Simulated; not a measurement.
# Si vacancy in Si: how the atoms around it move

A Si vacancy in Si, a crystal with space group Fd3̄m: neutral, in a supercell of 53 atoms. The atoms were relaxed with PBEsol.

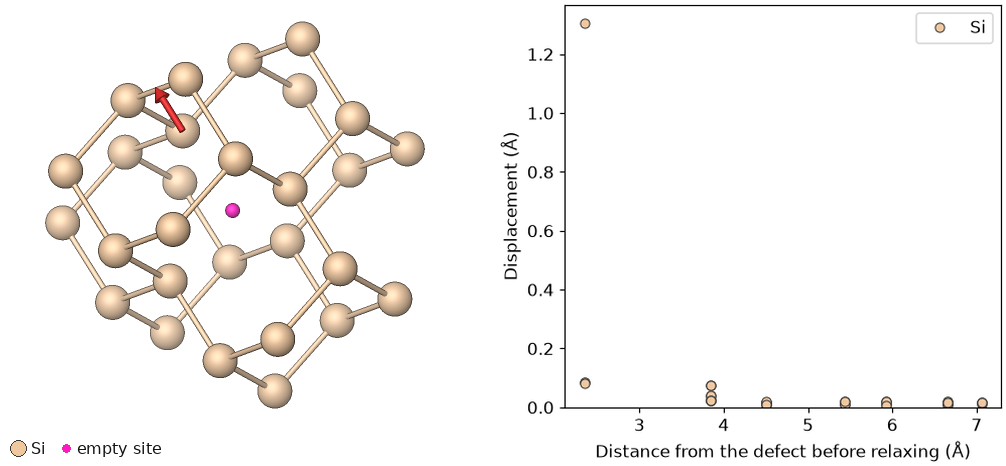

Left: the surroundings of the defect before relaxing, with arrows that show the displacements. Right: how far each atom moves.

The nearest neighbours of the empty site are four Si. Their distance from it grows from 2.35 to 2.74 Å on average. They don't all do so alike: afterwards they lie between 2.43 and 3.66 Å away. The largest displacement is 1.30 Å; beyond 5.8 Å, half the shortest distance between a defect and its periodic image, no atom moves by more than 0.02 Å.

Measured cost: 42 s on 4 threads of Arm Neoverse V2, shared host (relaxation of atoms, PBEsol, Si, 53 atoms, k-mesh 1×1×1, cutoff 420 eV).
